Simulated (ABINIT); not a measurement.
# GaN (P6_3mc): G0W0 in ABINIT against the screening cutoff in the self-energy

Aim: move the screening cutoff in the self-energy of a G0W0 run on GaN (P6_3mc) over a wide range.

Method: PBE and many-body steps on it, plane waves, in ABINIT 10.8.3.

The database entry behind the starting cell differs from later determinations by our own check (about 0.3 % short, ideal inner coordinate), so it need not match the best structure at ambient conditions.

## Step 1: Starting point

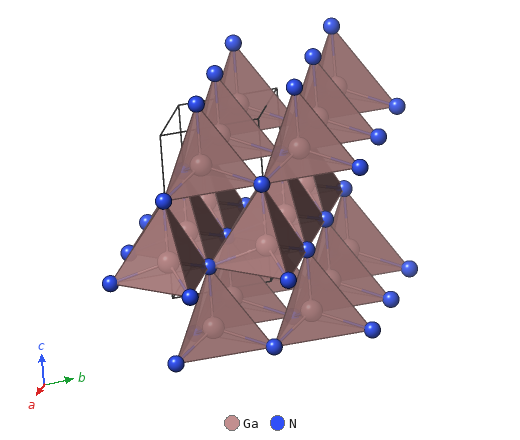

Start, viewed slightly off an axis; gallium pink, nitrogen blue. 3×2×1 cells are drawn. Some periodic images of atoms are drawn too.

The cell and positions come from the Crystallography Open Database and are kept as given unless a step says otherwise.

## Step 2: Screening, 3×3×2 mesh, 153 bands, screening to 217.7 eV

This step: ABINIT 10.8.3; RPA screening on PBE, plane waves, norm-conserving pseudopotentials.

The RPA dielectric matrix is built and inverted for each q.

The input, run.abi:

```
acell 3*1.0 Angstrom
rprim 
  3.179999999980 0.000000000005 0.000000000000
  -1.589999999994 2.753960784015 0.000000000000
  0.000000000000 0.000000000000 5.166000000000
ntypat 2
znucl 31 7
natom 4
typat 1 1 2 2
xred 
  0.333333333333 0.666666666667 0.000000000000
  0.666666666667 0.333333333333 0.500000000000
  0.333333333333 0.666666666667 0.375000000000
  0.666666666667 0.333333333333 0.875000000000
pp_dirpath "pseudos"
pseudos "Ga.upf, N.upf"
ecut 36
ngkpt 3 3 2
nshiftk 1
shiftk 0 0 0
kptopt 1
chksymbreak 0
istwfk *1
occopt 1
irdwfk 1
optdriver 3
nband 153
ecuteps 8
inclvkb 2
awtr 1
symchi 1
indata_prefix "in"
outdata_prefix "out"
tmpdata_prefix "tmp"
```

Launch:

```
$ OMP_NUM_THREADS=1 mpirun -n 8 abinit run.abi > log
```

What it wrote:

```text
.Version 10.8.3 of ABINIT. v10.8.2 released Aug 2026.

 Symmetries : space group P6_3 m c (#186); Bravais hP (primitive hexag.)
[... echo of the input left out ...]
== DATASET  1 ==================================================================
-   mpi_nproc: 8, omp_nthreads: 1 (-1 if OMP is not activated)

--- !DatasetInfo
iteration_state: {dtset: 1, }
dimensions: {natom: 4, nkpt: 6, mband: 153, nsppol: 1, nspinor: 1, nspden: 1, mpw: 3162, }
cutoff_energies: {ecut:  36.0, pawecutdg:  -1.0, }
electrons: {nelect:   3.60000000E+01, charge:   0.00000000E+00, occopt:   1.00000000E+00, tsmear:   1.00000000E-02, }

 SCREENING: Calculation of the susceptibility and dielectric matrices

 Based on a program developped by R.W. Godby, V. Olevano, G. Onida, and L. Reining.
 Incorporated in ABINIT by V. Olevano, G.-M. Rignanese, and M. Torrent.
.Using double precision arithmetic ; gwpc =  8

[... cell and pseudopotentials left out ...]
--------------------------------------------------------------------------------

 ==== K-mesh for the wavefunctions ====
 Number of points in the irreducible wedge :     6
[... list of points left out ...]
 Together with 12 symmetry operations and time-reversal symmetry
 yields    18 points in the full Brillouin Zone.

 ==== Q-mesh for the screening function ====
 Number of points in the irreducible wedge :     6
[... list of points left out ...]
 Together with 12 symmetry operations and time-reversal symmetry
 yields    18 points in the full Brillouin Zone.

 setmesh: FFT mesh size selected  =    24x   24x   40
          total number of points  =        23040

 vcoul_init : cutoff-mode = AUXILIARY_FUNCTION
 q-points for optical limit:   1
     1)      0.000010    0.000020    0.000030

- screening: taking advantage of time-reversal symmetry
- Maximum band index for partially occupied states nbvw = 18
- Remaining bands to be divided among processors   nbcw = 135
- Number of bands treated by each node ~16

 Number of electrons calculated from density =   36.0000; Expected =   36.0000
 average of density, n =  0.117914
 r_s =    1.2651
 omega_plasma =   33.1237 [eV]

 calculating chi0 at frequencies [eV] :
  1    0.000000E+00    0.000000E+00
  2    0.000000E+00    3.312371E+01

--------------------------------------------------------------------------------
  q-point number  1        q = ( 0.000000, 0.000000, 0.000000) [r.l.u.]
--------------------------------------------------------------------------------
[... chi0 elements left out ...]
 For q-point:  0.000010 0.000020 0.000030
  dielectric constant =   9.2608
  dielectric constant without local fields =  10.0121

  Average fulfillment of the sum rule on Im[epsilon] for q-point    1 :     73.73  [%]
[... wings left out ...]
  q-point number  2        q = ( 0.333333, 0.000000, 0.000000) [r.l.u.]
--------------------------------------------------------------------------------
[... chi0 elements left out ...]
  Average fulfillment of the sum rule on Im[epsilon] for q-point    2 :     80.93  [%]

 [... 4 further q-points ...]
```

It took 24 s on 8 MPI ranks of Intel Xeon Platinum 8488C (Sapphire Rapids), shared host; peak memory 1.4 GiB.

This step gave:

```yaml
eps_infinity_with_local_fields_on_this_mesh_along_the_program_s_q_direction: 9.261
the_same_without_local_fields: 10.01
plasma_frequency: 33.12 eV
plane_waves_in_the_screening_matrix: 313
```

Local fields lower ε∞ by 8 %. On a Γ-centred mesh this coarse the value itself is usually too large, while a short band sum pulls it down.

## Step 3: 0.8 Ha

This step: G0W0 on PBE, plane waves, norm-conserving pseudopotentials.

Edit run.abi of step 2 so:

```diff
@@ -25,8 +25,15 @@
 irdwfk 1
-optdriver 3
+optdriver 4
 nband 153
-ecuteps 8
-inclvkb 2
-awtr 1
-symchi 1
+gwcalctyp 0
+ecutsigx 36
+symsigma 1
+nkptgw 1
+kptgw 
+  0.0000000000 0.0000000000 0.0000000000
+bdgw 
+  17 20
+ecuteps 0.8
+irdscr 1
+ppmodel 1
 indata_prefix "in"
```

What it wrote:

```text
.Version 10.8.3 of ABINIT. v10.8.2 released Aug 2026.

 Symmetries : space group P6_3 m c (#186); Bravais hP (primitive hexag.)
[... echo of the input left out ...]
== DATASET  1 ==================================================================
-   mpi_nproc: 8, omp_nthreads: 1 (-1 if OMP is not activated)

--- !DatasetInfo
iteration_state: {dtset: 1, }
dimensions: {natom: 4, nkpt: 6, mband: 153, nsppol: 1, nspinor: 1, nspden: 1, mpw: 3162, }
cutoff_energies: {ecut:  36.0, pawecutdg:  -1.0, }
electrons: {nelect:   3.60000000E+01, charge:   0.00000000E+00, occopt:   1.00000000E+00, tsmear:   1.00000000E-02, }

 SIGMA: Calculation of the GW corrections

 Based on a program developped by R.W. Godby, V. Olevano, G. Onida, and L. Reining.
 Incorporated in ABINIT by V. Olevano, G.-M. Rignanese, and M. Torrent.
.Using double precision arithmetic ; gwpc =  8

[... cell and pseudopotentials left out ...]
--------------------------------------------------------------------------------

 ==== K-mesh for the wavefunctions ====
 Number of points in the irreducible wedge :     6
[... list of points left out ...]
 Together with 12 symmetry operations and time-reversal symmetry
 yields    18 points in the full Brillouin Zone.

 ==== Q-mesh for screening function ====
 Number of points in the irreducible wedge :     6
[... list of points left out ...]
 Together with 12 symmetry operations and time-reversal symmetry
 yields    18 points in the full Brillouin Zone.

 vcoul_init : cutoff-mode = AUXILIARY_FUNCTION
 q-points for optical limit:   1
     1)      0.000010    0.000020    0.000030
 setmesh: FFT mesh size selected  =    30x   30x   54
          total number of points  =        48600

 Number of electrons calculated from density =   36.0000; Expected =   36.0000
 average of density, n =  0.117914
 r_s =    1.2651
 omega_plasma =   33.1237 [eV]

 === KS Band Gaps ===
  >>>> For spin  1
   Minimum direct gap =   2.0056 [eV], located at k-point      :   0.0000  0.0000  0.0000
   Fundamental gap    =   2.0056 [eV], Top of valence bands at :   0.0000  0.0000  0.0000
                                       Bottom of conduction at :   0.0000  0.0000  0.0000
 SIGMA fundamental parameters:
 PLASMON POLE MODEL  1
 number of plane-waves for SigmaX                 3153
 number of plane-waves for SigmaC and W              9
 number of plane-waves for wavefunctions          3153
 number of bands                                   153
 number of independent spin polarizations            1
 number of spinorial components                      1
 number of k-points in IBZ                           6
 number of q-points in IBZ                           6
 number of symmetry operations                      12
 number of k-points in BZ                           18
 number of q-points in BZ                           18
 number of frequencies for dSigma/dE                 9
 frequency step for dSigma/dE [eV]                0.25
 number of omega for Sigma on real axis              0
 max omega for Sigma on real axis  [eV]           0.00
 zcut for avoiding poles [eV]                     0.10

 EPSILON^-1 parameters (SCR file):
 dimension of the eps^-1 matrix on file            313
 dimension of the eps^-1 matrix used                 9
 number of plane-waves for wavefunctions          3153
 number of bands                                   153
 number of q-points in IBZ                           6
 number of frequencies                               2
 number of real frequencies                          1
 number of imag frequencies                          1

 matrix elements of self-energy operator (all in [eV])

 Perturbative Calculation

--- !SelfEnergy_ee
iteration_state: {dtset: 1, }
kpoint     : [   0.000,    0.000,    0.000, ]
spin       : 1
KS_gap     :    2.006
QP_gap     :    2.580
Delta_QP_KS:    0.574
data: !SigmaeeData |
     Band     E0 <VxcDFT>   SigX SigC(E0)      Z dSigC/dE  Sig(E)    E-E0       E
       17   5.475 -18.443 -21.421   3.231   0.855  -0.169 -18.227   0.216   5.691
       18   5.475 -18.443 -21.421   3.231   0.855  -0.169 -18.227   0.216   5.691
       19   7.481 -13.937  -9.460  -3.557   0.860  -0.163 -13.147   0.790   8.271
       20   9.813 -13.383  -8.295  -3.758   0.861  -0.162 -12.239   1.144  10.957

== END DATASET(S) ==============================================================
================================================================================

 -outvars: echo values of variables after computation  --------
           etotal      0.0000000000E+00
            nband         153
             nkpt           6
          spgroup         186
 [... the other variables as echoed above ...]

 Calculation completed.
```

It took 4 s on 8 MPI ranks; peak memory 0.43 GiB.

Numbers from this step:

- G0W0 gap on the points computed: 2.580 eV
- starting gap on the mesh: 2.006 eV
- k of the valence top: 0, 0, 0
- k of the conduction bottom: 0, 0, 0
- Z at the valence top: 0.855
- Z at the conduction bottom: 0.86
- least direct G0W0 gap on the computed points: 2.580 eV

## Step 4: 1.6 Ha

Edit run.abi of step 3 so:

```diff
@@ -35,3 +35,3 @@
   17 20
-ecuteps 0.8
+ecuteps 1.6
 irdscr 1
```

What it wrote:

```text
.Version 10.8.3 of ABINIT. v10.8.2 released Aug 2026.

 Symmetries : space group P6_3 m c (#186); Bravais hP (primitive hexag.)
[... echo of the input left out ...]
== DATASET  1 ==================================================================
-   mpi_nproc: 8, omp_nthreads: 1 (-1 if OMP is not activated)

--- !DatasetInfo
iteration_state: {dtset: 1, }
dimensions: {natom: 4, nkpt: 6, mband: 153, nsppol: 1, nspinor: 1, nspden: 1, mpw: 3162, }
cutoff_energies: {ecut:  36.0, pawecutdg:  -1.0, }
electrons: {nelect:   3.60000000E+01, charge:   0.00000000E+00, occopt:   1.00000000E+00, tsmear:   1.00000000E-02, }

 SIGMA: Calculation of the GW corrections

 Based on a program developped by R.W. Godby, V. Olevano, G. Onida, and L. Reining.
 Incorporated in ABINIT by V. Olevano, G.-M. Rignanese, and M. Torrent.
.Using double precision arithmetic ; gwpc =  8

[... cell and pseudopotentials left out ...]
--------------------------------------------------------------------------------

 ==== K-mesh for the wavefunctions ====
 Number of points in the irreducible wedge :     6
[... list of points left out ...]
 Together with 12 symmetry operations and time-reversal symmetry
 yields    18 points in the full Brillouin Zone.

 ==== Q-mesh for screening function ====
 Number of points in the irreducible wedge :     6
[... list of points left out ...]
 Together with 12 symmetry operations and time-reversal symmetry
 yields    18 points in the full Brillouin Zone.

 vcoul_init : cutoff-mode = AUXILIARY_FUNCTION
 q-points for optical limit:   1
     1)      0.000010    0.000020    0.000030
 setmesh: FFT mesh size selected  =    30x   30x   54
          total number of points  =        48600

 Number of electrons calculated from density =   36.0000; Expected =   36.0000
[...]
number of k-points in IBZ                           6
 number of q-points in IBZ                           6
 number of symmetry operations                      12
 number of k-points in BZ                           18
 number of q-points in BZ                           18
 number of frequencies for dSigma/dE                 9
 frequency step for dSigma/dE [eV]                0.25
 number of omega for Sigma on real axis              0
 max omega for Sigma on real axis  [eV]           0.00
 zcut for avoiding poles [eV]                     0.10

 EPSILON^-1 parameters (SCR file):
 dimension of the eps^-1 matrix on file            313
 dimension of the eps^-1 matrix used                35
 number of plane-waves for wavefunctions          3153
 number of bands                                   153
 number of q-points in IBZ                           6
 number of frequencies                               2
 number of real frequencies                          1
 number of imag frequencies                          1

 matrix elements of self-energy operator (all in [eV])

 Perturbative Calculation

--- !SelfEnergy_ee
iteration_state: {dtset: 1, }
kpoint     : [   0.000,    0.000,    0.000, ]
spin       : 1
KS_gap     :    2.006
QP_gap     :    1.935
Delta_QP_KS:   -0.071
data: !SigmaeeData |
     Band     E0 <VxcDFT>   SigX SigC(E0)      Z dSigC/dE  Sig(E)    E-E0       E
       17   5.475 -18.443 -21.421   3.493   0.817  -0.223 -18.022   0.421   5.896
       18   5.475 -18.443 -21.421   3.493   0.817  -0.223 -18.022   0.421   5.896
       19   7.481 -13.937  -9.460  -4.058   0.836  -0.196 -13.587   0.350   7.831
       20   9.813 -13.383  -8.295  -4.444   0.840  -0.191 -12.842   0.541  10.353

== END DATASET(S) ==============================================================
================================================================================

 -outvars: echo values of variables after computation  --------
           etotal      0.0000000000E+00
            nband         153
             nkpt           6
          spgroup         186
 [... the other variables as echoed above ...]

 Calculation completed.
```

Wall time 3.4 s (8 MPI ranks); peak memory 0.78 GiB.

This step gave:

```yaml
g0w0_gap_on_the_points_computed: 1.935 eV
starting_gap_on_the_mesh: 2.006 eV
k_of_the_valence_top: 0, 0, 0
k_of_the_conduction_bottom: 0, 0, 0
z_at_the_valence_top: 0.817
z_at_the_conduction_bottom: 0.836
least_direct_g0w0_gap_on_the_computed_points: 1.935 eV
```

## Step 5: 2.8 Ha

The self-energy is evaluated for the states that the input lists, and the levels follow from it, in one-shot runs by the linearised quasiparticle equation.

Edit run.abi of step 4 so:

```diff
@@ -35,3 +35,3 @@
   17 20
-ecuteps 1.6
+ecuteps 2.8
 irdscr 1
```

What it wrote:

```text
.Version 10.8.3 of ABINIT. v10.8.2 released Aug 2026.

 Symmetries : space group P6_3 m c (#186); Bravais hP (primitive hexag.)
[... echo of the input left out ...]
== DATASET  1 ==================================================================
-   mpi_nproc: 8, omp_nthreads: 1 (-1 if OMP is not activated)

--- !DatasetInfo
iteration_state: {dtset: 1, }
dimensions: {natom: 4, nkpt: 6, mband: 153, nsppol: 1, nspinor: 1, nspden: 1, mpw: 3162, }
cutoff_energies: {ecut:  36.0, pawecutdg:  -1.0, }
[...]
18   5.475 -18.443 -21.421   3.407   0.807  -0.239 -18.097   0.346   5.821
       19   7.481 -13.937  -9.460  -4.034   0.829  -0.207 -13.570   0.367   7.848
       20   9.813 -13.383  -8.295  -4.539   0.834  -0.198 -12.925   0.458  10.271

== END DATASET(S) ==============================================================
================================================================================

 -outvars: echo values of variables after computation  --------
           etotal      0.0000000000E+00
            nband         153
             nkpt           6
          spgroup         186
 [... the other variables as echoed above ...]

 Calculation completed.
```

Elapsed: 3.2 s, on 8 MPI ranks; peak memory 0.8 GiB; 22 s of CPU time.

This step gave:

```
G0W0 gap on the points computed              : 2.027 eV
starting gap on the mesh                     : 2.006 eV
k of the valence top                         : 0, 0, 0
k of the conduction bottom                   : 0, 0, 0
least direct G0W0 gap on the computed points : 2.027 eV
```

The gap on the mesh goes from 2.01 eV to 2.03 eV, a correction of +0.02 eV.

## Step 6: 4 Ha

Edit run.abi of step 5 so:

```diff
@@ -35,3 +35,3 @@
   17 20
-ecuteps 2.8
+ecuteps 4
 irdscr 1
```

What it wrote:

```text
.Version 10.8.3 of ABINIT. v10.8.2 released Aug 2026.

 Symmetries : space group P6_3 m c (#186); Bravais hP (primitive hexag.)
[... echo of the input left out ...]
== DATASET  1 ==================================================================
-   mpi_nproc: 8, omp_nthreads: 1 (-1 if OMP is not activated)

--- !DatasetInfo
iteration_state: {dtset: 1, }
dimensions: {natom: 4, nkpt: 6, mband: 153, nsppol: 1, nspinor: 1, nspden: 1, mpw: 3162, }
cutoff_energies: {ecut:  36.0, pawecutdg:  -1.0, }
[...]
18   5.475 -18.443 -21.421   3.287   0.801  -0.249 -18.196   0.248   5.723
       19   7.481 -13.937  -9.460  -3.985   0.823  -0.214 -13.532   0.405   7.886
       20   9.813 -13.383  -8.295  -4.568   0.831  -0.204 -12.951   0.432  10.245

== END DATASET(S) ==============================================================
================================================================================

 -outvars: echo values of variables after computation  --------
           etotal      0.0000000000E+00
            nband         153
             nkpt           6
          spgroup         186
 [... the other variables as echoed above ...]

 Calculation completed.
```

Run time: 4.4 s. Hardware: 8 MPI ranks; peak memory 0.52 GiB; 32 s of CPU time.

This step gave:

| Property | Result |
| --- | --- |
| G0W0 gap on the points computed | 2.163 eV |
| starting gap on the mesh | 2.006 eV |
| k of the valence top | 0, 0, 0 |
| k of the conduction bottom | 0, 0, 0 |
| least direct G0W0 gap on the computed points | 2.163 eV |

Against the run before, the gap moves by +0.136 eV.

(Part 1 of 2 ends here.)

[Paths, hosts, dates, memory and timing lines, banners, echoed tables and standing remarks are left out of the program output.]

[Logs are printed without paths, hosts, clocks, repeated set-up lines and the standing remarks that a program may print on its own settings, such as how far it seeks lower states.]

[Runs of the session that timed out or met a known fault of the program may be left out.]

[Hosts, paths, dates, database ids (printed as entryN), source tags and the programs' standing remarks are cut or masked in the printed files.]

[G0W0 gaps are taken among the corrected bands and points alone; a level outside them can change the order at an edge.]

[Where the unnamed code stands beside ABINIT at settings called matched, ABINIT's density can come from a denser mesh and the files from another edition; pairs whose starting gaps differed by over 0.03 eV were left out, so agreement reads better than it is.]
